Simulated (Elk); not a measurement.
# Dielectric function of CaSe

CaSe in the cubic space group Fm3̄m, with a = 5.912 Å. The run used PBE in Elk, from independent transitions between the bands, on a mesh of 12 × 12 × 12 k-points, with Lorentzian lines of 0.30 eV full width, widened afterwards by a Gaussian of 0.46 eV to dampen the ripples of the k-mesh.

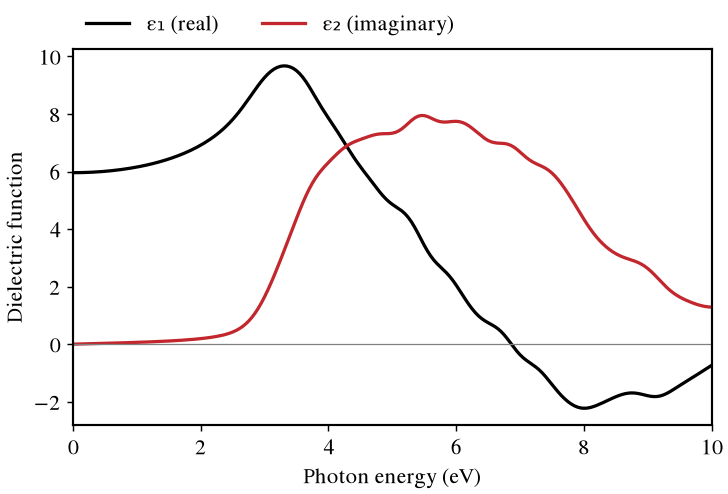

The curve of ε₁ starts from ε∞ = 5.95, which gives a refractive index of 2.44 for light well below the gap. ε₂ is largest at 5.5 eV, where it reaches 7.95. ε₁ turns negative at 6.9 eV. The smallest vertical gap on the mesh is 3.00 eV.

Weak waves in the curves can still stem from the k-mesh. Excitons are missing, so measured absorption is stronger near its onset. Local fields are left out too. The smallest gap of all, 2.06 eV on the mesh, is indirect; the weak absorption that sets in there needs phonons and is missing here. PBE as a rule gives too small gaps, so direct absorption probably starts at a higher energy in the real crystal.

Values given without a source come from calculations.

Wall times in the study that this comes from, which may hold more runs than are used here (Elk, PBE, LAPW, CaSe, 2 atoms, k-mesh 12×12×12), all on 4 threads of Arm Neoverse V2, shared host:

| run | wall time |
| --- | --- |
| SCF | 7.1 s |
| independent-particle spectrum | 1.9 s |

Each time is that of one step. Some steps read the files of earlier runs, which need not all be listed here.
